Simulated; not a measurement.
**C₂H₇InO (charge −1): single-point calculation**

System: C₂H₇InO (InMe2(OH)), charge −1, multiplicity 2.
Method: UKS wB97X/def2-mTZVP.

The geometry comes from this level: PBE-D4/def2-SVP. Figures and captions count atoms from 1; the log counts them from 0 in places.

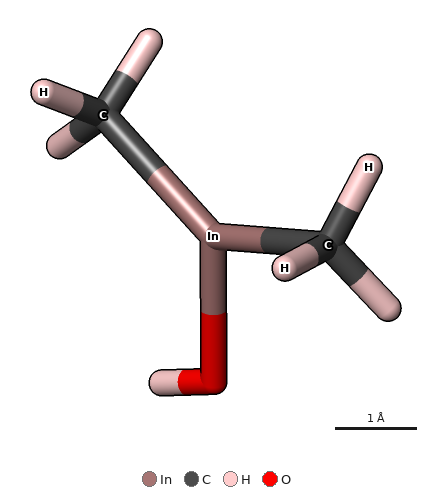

Figure 1. The structure (stick view, seen at a tilt). Sticks mark near contacts.

Input file
```yaml
crystal:
  periodic: [false, false, false]
  atoms:
    - {symbol: In, position_ang: [-0.076848, -0.252620, 0.024969]}
    - {symbol: C, position_ang: [2.071201, -0.523225, -0.110646]}
    - {symbol: H, position_ang: [2.531078, 0.195807, -0.814772]}
    - {symbol: H, position_ang: [2.270040, -1.559407, -0.443387]}
    - {symbol: H, position_ang: [2.517168, -0.376424, 0.892958]}
    - {symbol: C, position_ang: [-1.452643, 1.437696, -0.044272]}
    - {symbol: H, position_ang: [-1.220509, 2.135841, 0.783977]}
    - {symbol: H, position_ang: [-2.500252, 1.093928, 0.048987]}
    - {symbol: H, position_ang: [-1.326915, 1.975753, -1.004416]}
    - {symbol: O, position_ang: [-0.921337, -2.093648, 0.287840]}
    - {symbol: H, position_ang: [-1.890983, -2.033691, 0.378751]}
basis:
  gaussian: {orbitals: def2-mTZVP}
total_charge: -1
magnetization: {spin_polarized: true, initial_magnetization: 1}
hamiltonian: {xc: {name: wB97X}}
scf: {omitted_lower_state_checks: [starts]}
output: {forces: true}
```

Run as:
```bash
dft run in.yaml --threads 4 --pin off --events-out ev --progress --plain --max-ram 3916MiB
```

Output
```
Functional definition: wB97X
  name "wB97X"
  cite "Chai & Head-Gordon, J. Chem. Phys. 128, 084106 (2008) doi:10.1063/1.2834918"
  cite "Becke, J. Chem. Phys. 107, 8554 (1997) doi:10.1063/1.475007"
  parameter omega = 0.3/bohr
  parameter cx = 0.157706
  parameter cx1 = 0.726479
  parameter cx2 = 1.04760
  parameter cx3 = -5.70635
  parameter cx4 = 13.2794
  parameter css1 = -4.33879
  parameter css2 = 18.2308
  parameter css3 = -31.7430
  parameter css4 = 17.2901
  parameter cos1 = 2.37031
  parameter cos2 = -11.3995
  parameter cos3 = 6.58405
  parameter cos4 = -3.78132
  # The coefficients of nought are those of the uniform gas.
  exchange = spin_sum(e_x_unif_sr(omega)*poly(b97_u_x, 1 - cx, cx1, cx2, cx3, cx4)) + cx*exact_x_sr(omega)
      + exact_x_lr(omega)
  correlation = spin_sum(e_c_pw_same_spin*poly(b97_u_same, 1, css1, css2, css3, css4))
      + integral(e_c_pw_opposite_spin*poly(b97_u_opposite, 1, cos1, cos2, cos3, cos4))
these checks for a lower state are left out or cut short: starts
1250 factors; integrals over basis functions are off by at most 1.2e-3 eV
361 factors; integrals over basis functions are off by at most 1.2e-5 eV
mean field evaluation 1: about -9404.0710 eV, gradient 3.5e1 eV
mean field evaluation 2: about -9403.8799 eV, gradient 3.9e1 eV
mean field evaluation 4: about -9409.2908 eV, gradient 1.4e0 eV
mean field evaluation 8: about -9409.3192 eV, gradient 6.5e-2 eV
mean field evaluation 16: about -9409.3198 eV, gradient 1.3e-2 eV
mean field -9409.75046670 eV, -345.8019514932 hartree, gradient 9.2e-6 eV, S^2 0.752267; 0 other end points of the search recorded, 0 dependent functions left out
the calculation of the forces begins
reference -9409.75045253 eV, -345.8019509725 hartree; 25, 24 occupied and 94, 95 virtual orbitals, 1250 factors
Total energy: -9409.75045253 eV, -345.8019509725 hartree
Atom 0 at    -0.076848    -0.252620     0.024969 Å, force     0.145484     0.412787    -0.154318 eV/Å
Atom 1 at     2.071201    -0.523225    -0.110646 Å, force     0.494684     0.061957     0.276714 eV/Å
Atom 2 at     2.531078     0.195807    -0.814772 Å, force    -0.135620    -0.429594     0.311459 eV/Å
Atom 3 at     2.270040    -1.559407    -0.443387 Å, force    -0.015014     0.527099     0.103957 eV/Å
Atom 4 at     2.517168    -0.376424     0.892958 Å, force    -0.060026    -0.143103    -0.634697 eV/Å
Atom 5 at    -1.452643     1.437696    -0.044272 Å, force    -0.021470     0.566187    -0.030968 eV/Å
Atom 6 at    -1.220509     2.135841     0.783977 Å, force    -0.302490    -0.307709    -0.468737 eV/Å
Atom 7 at    -2.500252     1.093928     0.048987 Å, force     0.460052     0.203114    -0.047914 eV/Å
Atom 8 at    -1.326915     1.975753    -1.004416 Å, force    -0.230771    -0.217102     0.534580 eV/Å
Atom 9 at    -0.921337    -2.093648     0.287840 Å, force    -1.069744    -0.632633     0.174991 eV/Å
Atom 10 at    -1.890983    -2.033691     0.378751 Å, force     0.734915    -0.041003    -0.065067 eV/Å
Dipole moment:    -0.033667     0.448597    -0.010220 e Å
Checks for a lower state left out: starts
```

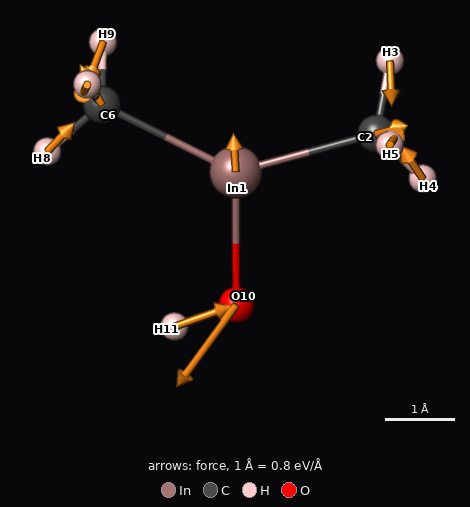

Figure 2. Forces on the atoms as orange arrows (ball-and-stick view, seen at a tilt; atoms are numbered from 1 in the order of the input). The largest act on O10 (1.26 eV/Å); H11 (0.74 eV/Å); H5 (0.65 eV/Å); H7 (0.64 eV/Å), among others. The geometry is not a stationary point of this energy.

Results in brief

```json
{"quantity": "outcome", "value": "converged"}
{"quantity": "total energy", "value": "−9409.7505 eV"}
{"quantity": "⟨S²⟩", "value": "0.752"}
{"quantity": "SCF solution under orbital rotations", "value": "stable"}
{"quantity": "largest force (length of the vector)", "value": "1.255 eV/Å"}
{"quantity": "hardware", "value": "4 threads of Arm Neoverse V2, 23 GiB of memory available, shared host"}
{"quantity": "wall time", "value": "11 s (CPU time 39 s)"}
{"quantity": "peak memory", "value": "0.55 GiB"}
```
